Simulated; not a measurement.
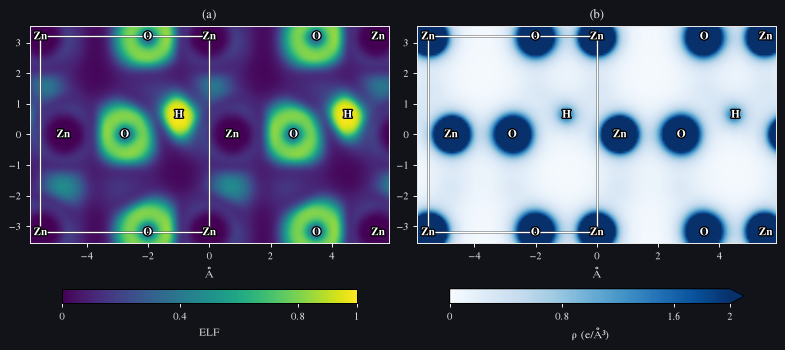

Figure 1: Zn₄HO₄ (distorted or defective cell). (a) electron localisation function; (b) valence charge density (pseudo) on the (011̄) plane of the calculation cell.

Not relaxed (largest force 1.2 eV/Å); computed pressure about 6 GPa in this cell; computed without spin polarisation; PAW files of the earlier set (soft_1).

Method: DFT PBEsol, scalar-relativistic, plane waves, PAW.

Core electrons are frozen (PAW), and the valence fields are smoothed inside the atomic spheres.

Question: Describe what can be read from this map.

Answer: Atoms in the plane: Zn, O and H.
Zn–H (1.87 Å): the density is about 0.48 e/Å³ at the midpoint; the ELF climbs to about 1 towards the hydrogen.
Zn–O (2.01 Å): ρ at the midpoint is about 0.58 e/Å³; the ELF peaks at about 0.85 in the valence shell of O, 0.6 Å from its nucleus, and is about 0.20 at the midpoint (no localised pair shows between them).
Between the atoms the lowest density in this plane is 0.02 e/Å³.

Question: Does the calculation make it a metal, or give it a gap?

Answer: It is gapless in this calculation (a metal or semimetal).

Run time: the PBEsol single point behind this (9 atoms in its input) needed 26 s of wall time on 4 threads of Arm Neoverse N1, with a peak memory of 0.52 GiB. Command: `dft run input.yaml --threads 4 --pin off --max-ram 8192MiB --backend cpu --events-out ev --progress --plain --runs-dir out`. The host was shared with other jobs. The program was a development build.
